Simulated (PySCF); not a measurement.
# 3-chloro-1-fluorobenzene: NMR shifts, electronic excitations and K edges in gas and solvents, part 1 of 2

Aim: compute the NMR shifts, electronic excitations and K edges of 3-chloro-1-fluorobenzene (`Fc1cccc(Cl)c1`), and see what a dielectric continuum does where one was used.

The runs use PySCF 2.14.0, with density-fitted response routines of our own; the level of theory stands in each step. All values are computed, except where a source is named. Atoms count from 0, in the outputs and in this text.

**What was measured.**

From G. Saielli, R. Bini, A. Bagno, Computational 19F NMR. 2. Organic compounds, RSC Adv. 2014, ESI (exp. from Berger-Braun-Kalinowski 1994 and Everett 1995): 19F shift of F0 against CFCl3 (phase not stated) -111.4 ppm.

The runs below are set against these values where they give the same quantity.

### Step 1. Starting geometry

12 atoms, charge 0, multiplicity 1; geometry from: GFN2-xTB.

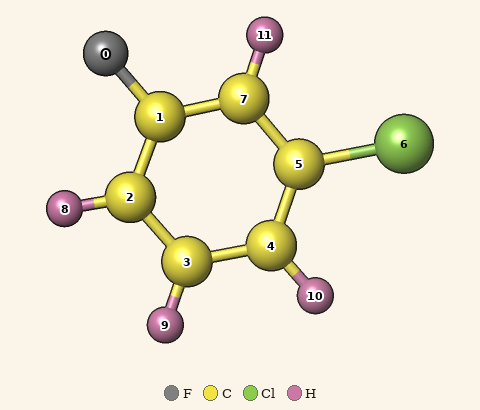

As it starts; fluorine grey, carbon yellow, chlorine green, hydrogen pink, atoms numbered; sticks join atoms by distance.

### Step 2. Relaxing the molecule at PBE0-D3(BJ)/def2-SVP

The job: settings as JSON, then the geometry in Å.

```
{"job": {"xc": "PBE0", "basis": "def2-SVP", "d3": "d3bj", "grid": 1, "kind": "geom"}, "charge": 0, "multiplicity": 1}
F     -0.753820     2.606770     0.010005
C     -0.404478     1.306875     0.005266
C     -1.396287     0.343188     0.040943
C     -1.021324    -0.989400     0.035476
C      0.314943    -1.348122    -0.006757
C      1.285858    -0.358583    -0.041873
Cl     2.952937    -0.799391    -0.094664
C      0.939637     0.983150    -0.036418
H     -2.432090     0.640168     0.072915
H     -1.777456    -1.758539     0.063475
H      0.606344    -2.386024    -0.011690
H      1.686935     1.759223    -0.062704
```

The log of the run:

```text
step   0  E = -790.19099664  max force = 0.016314
step   1  E = -790.19201622  max force = 0.002515
step   2  E = -790.19203078  max force = 0.001005
step   3  E = -790.19202517  max force = 0.001993
step   4  E = -790.19203506  max force = 0.000815
step   5  E = -790.19204033  max force = 0.001026
step   6  E = -790.19204461  max force = 0.001704
step   7  E = -790.19205127  max force = 0.001197
step   8  E = -790.19205420  max force = 0.000199
optimisation converged
```

Wall time 79 s (1 thread, shared host).

Along the way:

```tsv
step	energy from step 0 (eV)	largest force component (eV/Å)
0	0.0000	0.8389
1	-0.0277	0.1293
2	-0.0281	0.0517
3	-0.0280	0.1025
4	-0.0283	0.0419
5	-0.0284	0.0528
6	-0.0285	0.0876
7	-0.0287	0.0616
8	-0.0288	0.0102
```

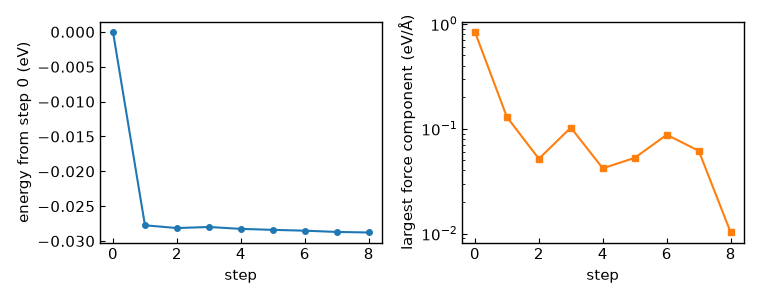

Energy and force, step by step.

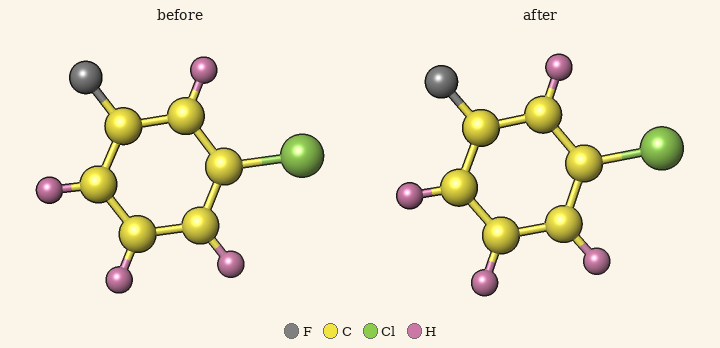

The geometry before (left) and after (right).

Close pairs (by a distance rule), those that changed most:

```tsv
bond	before (Å)	after (Å)	change (Å)
F0–C1	1.346	1.330	-0.016
C3–H9	1.079	1.092	+0.013
C2–H8	1.078	1.091	+0.013
C7–H11	1.078	1.090	+0.012
C4–H10	1.078	1.090	+0.012
C3–C4	1.384	1.393	+0.009
C2–C3	1.384	1.393	+0.009
C5–C7	1.386	1.394	+0.008
```

The final coordinates are the input of the step that follows.

```tsv
at the end point	value
point group (found at 0.08 Å tolerance)	Cs
rotational constants (GHz, main isotopes)	3.438, 1.176, 0.876
dipole moment (D)	1.42
```

### Step 3. NMR shieldings: PBE0/pcSseg-1 in chloroform

The job: settings as JSON, then the geometry in Å.

```
{"job": {"kind": "nmr", "xc": "PBE0", "basis": "pcSseg-1", "solvent": "chloroform", "pop": true}, "charge": 0, "multiplicity": 1}
F     -0.660694     2.707816    -0.049768
C     -0.249605     1.443302    -0.055902
C     -1.193990     0.424392    -0.024041
C     -0.746878    -0.894798    -0.030892
C      0.613739    -1.192276    -0.068888
C      1.532749    -0.143598    -0.100115
Cl     3.226115    -0.496109    -0.147451
C      1.115652     1.186254    -0.094150
H     -2.254942     0.676530     0.005683
H     -1.473628    -1.709769    -0.006084
H      0.968153    -2.223514    -0.074360
H      1.830362     2.009046    -0.118338
```

Level: GIAO PBE0/pcSseg-1 NMR shielding, non-relativistic, IEF-PCM chloroform.

The log of the run:

```text
coarse grid: 11712 points
cycle   1  E = -790.4137521986  dE =  1.399e+00  |g| = 4.859e-01  |ddm| = 3.563e+00
cycle   2  E = -790.3868297146  dE =  2.692e-02  |g| = 6.311e-01  |ddm| = 8.619e-01
cycle   3  E = -790.4599867566  dE = -7.316e-02  |g| = 7.051e-02  |ddm| = 4.995e-01
cycle   4  E = -790.4609930797  dE = -1.006e-03  |g| = 3.298e-02  |ddm| = 9.316e-02
cycle   5  E = -790.4612620699  dE = -2.690e-04  |g| = 9.614e-03  |ddm| = 3.719e-02
cycle   6  E = -790.4612834242  dE = -2.135e-05  |g| = 1.984e-03  |ddm| = 9.498e-03
cycle   7  E = -790.4612841302  dE = -7.060e-07  |g| = 9.896e-04  |ddm| = 2.412e-03
final grid: 112088 points
cycle   8  E = -790.5126278724  dE = -3.139e-05  |g| = 6.849e-03  |ddm| = 4.261e-02
cycle   9  E = -790.5126230792  dE =  4.793e-06  |g| = 8.542e-03  |ddm| = 1.434e-02
cycle  10  E = -790.5126388304  dE = -1.575e-05  |g| = 1.215e-03  |ddm| = 7.936e-03
cycle  11  E = -790.5126390373  dE = -2.068e-07  |g| = 2.473e-04  |ddm| = 1.145e-03
cycle  12  E = -790.5126390472  dE = -9.932e-09  |g| = 7.352e-05  |ddm| = 2.747e-04
cycle  13  E = -790.5126390483  dE = -1.050e-09  |g| = 3.217e-05  |ddm| = 9.710e-05
cycle  14  E = -790.5126390485  dE = -2.663e-10  |g| = 7.102e-06  |ddm| = 3.554e-05
converged SCF energy = -790.5126390485

GIAO shielding tensors (ppm)
atom      isotropic    diamagn.    paramagn.     s11        s22        s33       span
  0 F      289.716     476.638    -186.921    217.686    288.378    363.085    145.400
  1 C       14.209     252.402    -238.193    -74.646     31.206     86.067    160.713
  2 C       64.859     255.087    -190.228    -20.352     46.354    168.575    188.928
  3 C       47.600     254.297    -206.697    -58.814     27.454    174.161    232.976
  4 C       53.918     249.678    -195.760    -42.525     45.685    158.594    201.119
  5 C       38.682     256.315    -217.633    -59.327     51.984    123.389    182.717
  6 Cl     708.066    1145.462    -437.397    538.566    583.509   1002.122    463.556
  7 C       62.452     251.257    -188.805    -14.025     51.858    149.522    163.548
  8 H       24.003      29.413      -5.410     20.554     24.781     26.672      6.118
  9 H       23.633      29.714      -6.081     20.141     24.669     26.089      5.948
 10 H       23.865      29.838      -5.973     19.693     23.580     28.321      8.628
 11 H       23.926      29.027      -5.101     19.435     23.725     28.617      9.182
```

Wall time 26 s (1 thread, shared host).

The references, computed at this level on geometries of the same kind, shield at (ppm): 1H TMS 31.25, 13C TMS 185.2, 19F CFCl3 179.6. Their shielding less the atom's gives the shift. The references are single molecules in the same continuum, so shifts against H2O, NH3, PH3, H3PO4 or CFCl3 are not on the usual liquid scales and can be off by tens of ppm.

```tsv
atoms	environment	σ (ppm)	δ (ppm)	measured
C1	aromatic carbon bearing fluorine	14.2	171.0	–
C5	aromatic carbon bearing chlorine	38.7	146.5	–
C3	aromatic CH	47.6	137.6	–
C4	aromatic CH	53.9	131.2	–
C7	aromatic CH	62.5	122.7	–
C2	aromatic CH	64.9	120.3	–
H9	hydrogen on an aromatic CH	23.63	7.61	–
H10	hydrogen on an aromatic CH	23.86	7.38	–
H11	hydrogen on an aromatic CH	23.93	7.32	–
H8	hydrogen on an aromatic CH	24.00	7.24	–
F0	aryl fluorine	289.7	-110.1	-111.4
Cl6	chlorine bonded to C	708	–	–
```

Measured data from: G. Saielli, R. Bini, A. Bagno, Computational 19F NMR. 2. Organic compounds, RSC Adv. 2014, ESI (exp. from Berger-Braun-Kalinowski 1994 and Everett 1995), against CFCl3.

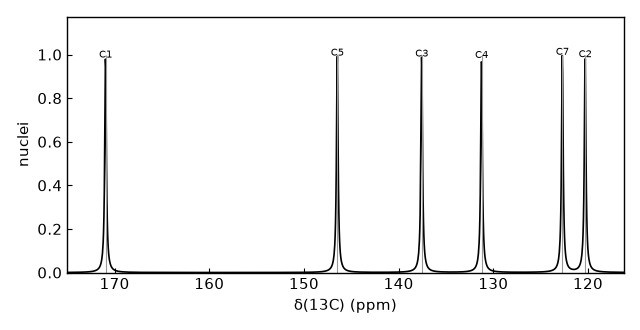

13C lines at the computed shifts, without couplings. Lines are broadened to a width of 0.20 ppm (Lorentzian).

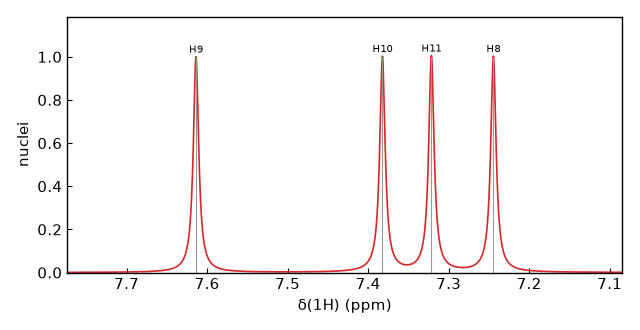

1H lines at the computed shifts, without couplings. Lines are broadened to a width of 0.01 ppm (Lorentzian).

The run also stored atomic charges by several schemes (e):

```tsv
atoms	Mulliken	IAO	Hirshfeld	ESP fit
F0	-0.28	-0.26	-0.08	-0.20
C1	0.32	0.30	0.09	0.34
C2	-0.14	-0.20	-0.07	-0.30
C3	-0.09	-0.13	-0.03	-0.14
C4	0.04	-0.18	-0.07	-0.11
C5	-0.25	-0.01	0.02	-0.03
Cl6	-0.09	-0.03	-0.04	-0.08
C7	-0.01	-0.21	-0.08	-0.20
```

IAO charges:

```tsv
atom	value (e)
F0	-0.26
C1	0.30
C2	-0.20
C3	-0.13
C4	-0.18
C5	-0.01
Cl6	-0.03
C7	-0.21
H8	0.18
H9	0.17
H10	0.18
H11	0.19
```

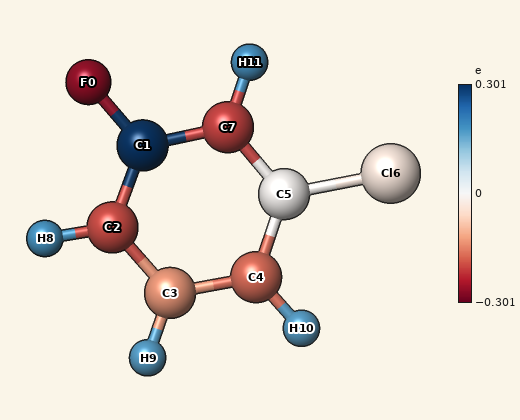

IAO charges, as colours on the atoms.

Mayer bond orders: F0–C1 0.89, C1–C2 1.43, C2–C3 1.41, C3–C4 1.43, C4–C5 1.36, C5–Cl6 1.07, C5–C7 1.32, C7–C1 1.42.

Ring of atoms C1, C2, C3, C4, C5, C7: NICS(0) -10.7, NICS(1) -11.2, NICS(1)zz -26.7 ppm (means of both faces).

### Step 4. NMR shieldings: PBE0/pcSseg-1 in cyclohexane

The job, as its differences from that of step 3:

```diff
@@ -1,2 +1,2 @@
-{"job": {"kind": "nmr", "xc": "PBE0", "basis": "pcSseg-1", "solvent": "chloroform", "pop": true}, "charge": 0, "multiplicity": 1}
+{"job": {"kind": "nmr", "xc": "PBE0", "basis": "pcSseg-1", "solvent": "cyclohexane", "pop": false}, "charge": 0, "multiplicity": 1}
 F     -0.660694     2.707816    -0.049768
```

With the program's defaults for keys left out, this is: GIAO PBE0/pcSseg-1 NMR shielding, non-relativistic, IEF-PCM cyclohexane.

The log of the run:

```text
coarse grid: 11712 points
cycle   1  E = -790.4117539727  dE =  1.401e+00  |g| = 4.879e-01  |ddm| = 3.564e+00
cycle   2  E = -790.3837517262  dE =  2.800e-02  |g| = 6.372e-01  |ddm| = 8.781e-01
cycle   3  E = -790.4581344118  dE = -7.438e-02  |g| = 7.626e-02  |ddm| = 5.156e-01
cycle   4  E = -790.4593335816  dE = -1.199e-03  |g| = 3.595e-02  |ddm| = 1.053e-01
cycle   5  E = -790.4596575086  dE = -3.239e-04  |g| = 1.041e-02  |ddm| = 4.123e-02
cycle   6  E = -790.4596822716  dE = -2.476e-05  |g| = 2.224e-03  |ddm| = 1.063e-02
cycle   7  E = -790.4596831651  dE = -8.935e-07  |g| = 1.123e-03  |ddm| = 2.817e-03
final grid: 112088 points
cycle   8  E = -790.5110418397  dE = -3.078e-05  |g| = 7.024e-03  |ddm| = 4.217e-02
cycle   9  E = -790.5110356855  dE =  6.154e-06  |g| = 9.018e-03  |ddm| = 1.528e-02
cycle  10  E = -790.5110533875  dE = -1.770e-05  |g| = 1.230e-03  |ddm| = 8.574e-03
cycle  11  E = -790.5110536059  dE = -2.184e-07  |g| = 2.717e-04  |ddm| = 1.199e-03
cycle  12  E = -790.5110536184  dE = -1.258e-08  |g| = 9.091e-05  |ddm| = 3.264e-04
cycle  13  E = -790.5110536202  dE = -1.754e-09  |g| = 3.507e-05  |ddm| = 1.180e-04
cycle  14  E = -790.5110536205  dE = -3.115e-10  |g| = 7.579e-06  |ddm| = 4.094e-05
converged SCF energy = -790.5110536205

GIAO shielding tensors (ppm)
atom      isotropic    diamagn.    paramagn.     s11        s22        s33       span
  0 F      287.862     476.475    -188.613    214.806    286.450    362.331    147.525
  1 C       14.128     252.218    -238.090    -74.568     30.489     86.463    161.031
  2 C       65.317     255.169    -189.852    -19.899     47.740    168.111    188.010
  3 C       48.102     254.446    -206.344    -58.517     29.174    173.650    232.167
  4 C       54.266     249.810    -195.545    -42.213     46.918    158.091    200.304
  5 C       38.113     256.039    -217.926    -59.684     50.065    123.959    183.643
  6 Cl     703.855    1145.405    -441.550    531.990    580.610    998.964    466.973
  7 C       62.446     251.372    -188.926    -14.283     52.638    148.982    163.266
  8 H       24.118      29.531      -5.413     20.702     24.878     26.774      6.072
  9 H       23.756      29.848      -6.092     20.302     24.745     26.222      5.921
 10 H       23.961      29.918      -5.957     19.815     23.665     28.402      8.587
 11 H       24.008      29.131      -5.123     19.562     23.758     28.705      9.143
```

Wall time 24 s (1 thread, shared host).

Key values: δ C1 170.7, C5 146.7, C3 136.7, C4 130.6, H9 7.50, H10 7.30 ppm.

### Step 5. Nuclear shieldings: WP04/pcSseg-1 in chloroform

The job, as its differences from that of step 4:

```diff
@@ -1,2 +1,2 @@
-{"job": {"kind": "nmr", "xc": "PBE0", "basis": "pcSseg-1", "solvent": "cyclohexane", "pop": false}, "charge": 0, "multiplicity": 1}
+{"job": {"kind": "nmr", "xc": "WP04", "basis": "pcSseg-1", "solvent": "chloroform", "pop": false}, "charge": 0, "multiplicity": 1}
 F     -0.660694     2.707816    -0.049768
```

With the program's defaults for keys left out, this is: GIAO WP04/pcSseg-1 NMR shielding, non-relativistic, IEF-PCM chloroform.

The log of the run:

```text
coarse grid: 11712 points
cycle   1  E = -802.3391227266  dE =  1.229e+00  |g| = 8.067e-01  |ddm| = 3.673e+00
cycle   2  E = -802.2533569453  dE =  8.577e-02  |g| = 1.084e+00  |ddm| = 1.475e+00
cycle   3  E = -802.4449317475  dE = -1.916e-01  |g| = 1.711e-01  |ddm| = 8.907e-01
cycle   4  E = -802.4512806734  dE = -6.349e-03  |g| = 4.300e-02  |ddm| = 1.861e-01
cycle   5  E = -802.4516854342  dE = -4.048e-04  |g| = 2.092e-02  |ddm| = 5.628e-02
cycle   6  E = -802.4517903967  dE = -1.050e-04  |g| = 3.992e-03  |ddm| = 1.964e-02
cycle   7  E = -802.4517938697  dE = -3.473e-06  |g| = 1.657e-03  |ddm| = 5.006e-03
final grid: 112088 points
cycle   8  E = -802.5233256420  dE = -4.379e-05  |g| = 8.634e-03  |ddm| = 5.380e-02
cycle   9  E = -802.5233040582  dE =  2.158e-05  |g| = 1.334e-02  |ddm| = 1.924e-02
cycle  10  E = -802.5233434016  dE = -3.934e-05  |g| = 1.518e-03  |ddm| = 1.174e-02
cycle  11  E = -802.5233438447  dE = -4.431e-07  |g| = 4.269e-04  |ddm| = 1.642e-03
cycle  12  E = -802.5233438811  dE = -3.636e-08  |g| = 1.912e-04  |ddm| = 5.461e-04
cycle  13  E = -802.5233438896  dE = -8.577e-09  |g| = 4.016e-05  |ddm| = 1.989e-04
cycle  14  E = -802.5233438900  dE = -3.624e-10  |g| = 9.019e-06  |ddm| = 5.031e-05
converged SCF energy = -802.5233438900

GIAO shielding tensors (ppm)
atom      isotropic    diamagn.    paramagn.     s11        s22        s33       span
  0 F      294.163     480.389    -186.226    223.512    301.009    357.968    134.457
  1 C        1.254     254.641    -253.388    -85.561     17.584     71.739    157.301
  2 C       51.975     256.090    -204.115    -33.296     32.974    156.246    189.542
  3 C       36.366     255.368    -219.002    -70.256     18.270    161.085    231.341
  4 C       40.833     251.243    -210.410    -56.713     32.610    146.601    203.315
  5 C       23.937     257.246    -233.309    -70.442     34.688    107.566    178.008
  6 Cl     674.099    1149.369    -475.270    481.340    539.435   1001.522    520.182
  7 C       49.522     252.607    -203.085    -27.744     37.545    138.765    166.509
  8 H       24.534      29.950      -5.415     21.139     25.065     27.398      6.259
  9 H       24.238      30.380      -6.142     20.886     24.968     26.858      5.971
 10 H       24.398      30.437      -6.039     20.351     23.817     29.026      8.675
 11 H       24.462      29.388      -4.926     20.074     23.983     29.328      9.255
```

Wall time 24 s (1 thread, shared host).

In short: δ C1 171.9, C5 149.2, C3 136.7, C4 132.3, H9 7.31, H10 7.15 ppm.

### Step 6. NMR shieldings: wB97X-D/pcSseg-1 in chloroform

The job, as its differences from that of step 5:

```diff
@@ -1,2 +1,2 @@
-{"job": {"kind": "nmr", "xc": "WP04", "basis": "pcSseg-1", "solvent": "chloroform", "pop": false}, "charge": 0, "multiplicity": 1}
+{"job": {"kind": "nmr", "xc": "wB97X-D", "basis": "pcSseg-1", "solvent": "chloroform", "pop": false}, "charge": 0, "multiplicity": 1}
 F     -0.660694     2.707816    -0.049768
```

With the program's defaults for keys left out, this is: GIAO wB97X-D/pcSseg-1 NMR shielding, non-relativistic, IEF-PCM chloroform.

The log of the run:

```text
coarse grid: 11712 points
cycle   1  E = -790.7950640576  dE =  1.684e+00  |g| = 5.396e-01  |ddm| = 3.500e+00
cycle   2  E = -790.8067070183  dE = -1.164e-02  |g| = 5.608e-01  |ddm| = 8.588e-01
cycle   3  E = -790.8590002542  dE = -5.229e-02  |g| = 5.283e-02  |ddm| = 4.227e-01
cycle   4  E = -790.8595458909  dE = -5.456e-04  |g| = 2.443e-02  |ddm| = 7.246e-02
cycle   5  E = -790.8596761680  dE = -1.303e-04  |g| = 6.428e-03  |ddm| = 3.164e-02
cycle   6  E = -790.8596862141  dE = -1.005e-05  |g| = 1.229e-03  |ddm| = 8.792e-03
cycle   7  E = -790.8596869274  dE = -7.132e-07  |g| = 6.898e-04  |ddm| = 2.782e-03
final grid: 112088 points
cycle   8  E = -790.9156431068  dE = -1.781e-04  |g| = 6.067e-03  |ddm| = 5.848e-02
cycle   9  E = -790.9156451882  dE = -2.081e-06  |g| = 5.746e-03  |ddm| = 1.273e-02
cycle  10  E = -790.9156502194  dE = -5.031e-06  |g| = 7.220e-04  |ddm| = 4.448e-03
cycle  11  E = -790.9156503162  dE = -9.680e-08  |g| = 3.078e-04  |ddm| = 1.157e-03
cycle  12  E = -790.9156503343  dE = -1.805e-08  |g| = 4.877e-05  |ddm| = 3.430e-04
cycle  13  E = -790.9156503357  dE = -1.383e-09  |g| = 2.680e-05  |ddm| = 1.292e-04
cycle  14  E = -790.9156503360  dE = -3.072e-10  |g| = 9.045e-06  |ddm| = 4.130e-05
converged SCF energy = -790.9156503360

GIAO shielding tensors (ppm)
atom      isotropic    diamagn.    paramagn.     s11        s22        s33       span
  0 F      298.279     476.851    -178.571    228.291    298.342    368.205    139.914
  1 C       12.966     252.893    -239.927    -78.902     31.694     86.105    165.007
  2 C       63.517     255.660    -192.143    -23.281     45.360    168.472    191.753
  3 C       46.266     254.743    -208.477    -62.327     26.360    174.764    237.092
  4 C       52.820     250.523    -197.703    -45.556     45.187    158.830    204.386
  5 C       37.910     256.860    -218.950    -63.975     52.845    124.860    188.835
  6 Cl     718.314    1145.620    -427.306    550.594    584.171   1020.176    469.583
  7 C       61.326     252.391    -191.065    -16.708     51.065    149.622    166.329
  8 H       24.073      29.446      -5.373     20.620     24.829     26.771      6.151
  9 H       23.721      29.797      -6.076     20.280     24.707     26.175      5.895
 10 H       23.948      29.916      -5.968     19.788     23.631     28.426      8.638
 11 H       24.000      29.060      -5.060     19.505     23.774     28.720      9.215
```

It took 31 s on 1 thread, shared host.

In short: δ C1 172.3, C5 147.4, C3 139.0, C4 132.5, H9 7.64, H10 7.41 ppm.

### Step 7. Ultraviolet spectrum: wB97X-D/def2-SVPD

The job, as its differences from that of step 6:

```diff
@@ -1,2 +1,2 @@
-{"job": {"kind": "nmr", "xc": "wB97X-D", "basis": "pcSseg-1", "solvent": "chloroform", "pop": false}, "charge": 0, "multiplicity": 1}
+{"job": {"kind": "uv", "xc": "wB97X-D", "basis": "def2-SVPD", "dynamic": true, "nstates": 6, "ntriplets": 0}, "charge": 0, "multiplicity": 1}
 F     -0.660694     2.707816    -0.049768
```

Level: TDDFT wB97X-D/def2-SVPD, vertical, gas phase, core orbitals frozen in the response.

The log of the run:

```text
coarse grid: 11712 points
cycle   1  E = -790.4465442893  dE =  1.615e+00  |g| = 5.130e-01  |ddm| = 8.830e+00
cycle   2  E = -790.4571894190  dE = -1.065e-02  |g| = 5.287e-01  |ddm| = 2.557e+00
cycle   3  E = -790.5077500891  dE = -5.056e-02  |g| = 5.897e-02  |ddm| = 1.285e+00
cycle   4  E = -790.5084532997  dE = -7.032e-04  |g| = 2.560e-02  |ddm| = 2.017e-01
cycle   5  E = -790.5086135839  dE = -1.603e-04  |g| = 6.477e-03  |ddm| = 1.107e-01
cycle   6  E = -790.5086243895  dE = -1.081e-05  |g| = 1.343e-03  |ddm| = 2.742e-02
cycle   7  E = -790.5086251226  dE = -7.331e-07  |g| = 7.414e-04  |ddm| = 8.689e-03
final grid: 112088 points
cycle   8  E = -790.6053074994  dE = -9.513e-05  |g| = 5.814e-03  |ddm| = 2.824e-01
cycle   9  E = -790.6053086944  dE = -1.195e-06  |g| = 6.067e-03  |ddm| = 3.505e-02
cycle  10  E = -790.6053146162  dE = -5.922e-06  |g| = 5.461e-04  |ddm| = 7.559e-03
cycle  11  E = -790.6053147048  dE = -8.864e-08  |g| = 2.610e-04  |ddm| = 3.189e-03
cycle  12  E = -790.6053147221  dE = -1.726e-08  |g| = 4.800e-05  |ddm| = 1.157e-03
cycle  13  E = -790.6053147234  dE = -1.264e-09  |g| = 2.828e-05  |ddm| = 3.296e-04
cycle  14  E = -790.6053147237  dE = -3.320e-10  |g| = 8.521e-06  |ddm| = 1.329e-04
converged SCF energy = -790.6053147237

Static polarisability (au): isotropic 82.084, principal 50.288 87.340 108.626

Singlet excitations
state   eV       nm        f      main configurations
  1   5.3107    233.5   0.01410   H->L 0.46, H-1->L+1 0.19, H->L+1 0.17
  2   6.0019    206.6   0.05990   H->L+1 0.36, H->L 0.29, H-1->L 0.28
  3   6.7724    183.1   0.00026   H->L+2 0.75
  4   6.8323    181.5   0.40101   H-1->L 0.52, H->L+1 0.44
  5   6.9381    178.7   0.65716   H-1->L+1 0.72, H->L 0.23
  6   7.4077    167.4   0.00084   H-1->L+2 0.75
```

Run time: 47 s. Hardware: 1 thread, shared host.

The orbitals next to the gap, with their largest atomic shares:

```tsv
orbital	eV	atoms
HOMO−3	-11.73	Cl6 44 %, C2 14 %, C3 12 %
HOMO−2	-11.14	Cl6 81 %, C5 9 %
HOMO−1	-9.57	C7 28 %, C3 20 %, C1 13 %
HOMO	-9.14	Cl6 19 %, C2 19 %, C5 17 %
LUMO	0.79	C5 19 %, C3 19 %, C7 18 %
LUMO+1	1.11	C4 22 %, C1 21 %, C3 12 %
LUMO+2	2.11	Cl6 44 %, C5 13 %, H9 8 %
```

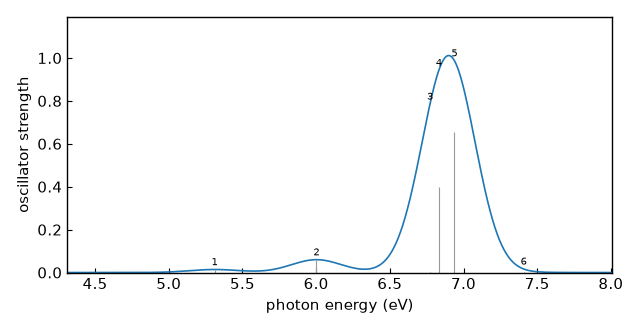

Absorption spectrum from the 6 singlet states computed; above the last one it falls off for lack of states. Lines are broadened to a width of 0.40 eV (Gaussian).

Ground-state properties from the same run:

```tsv
property	computed
dipole moment (D)	1.63
polarisability (Å³)	12.16
HOMO–LUMO gap (eV)	9.93
−ε(HOMO) (eV)	9.14
C6 with itself (au)	2607
```

(Continued in part 2 of 2.)
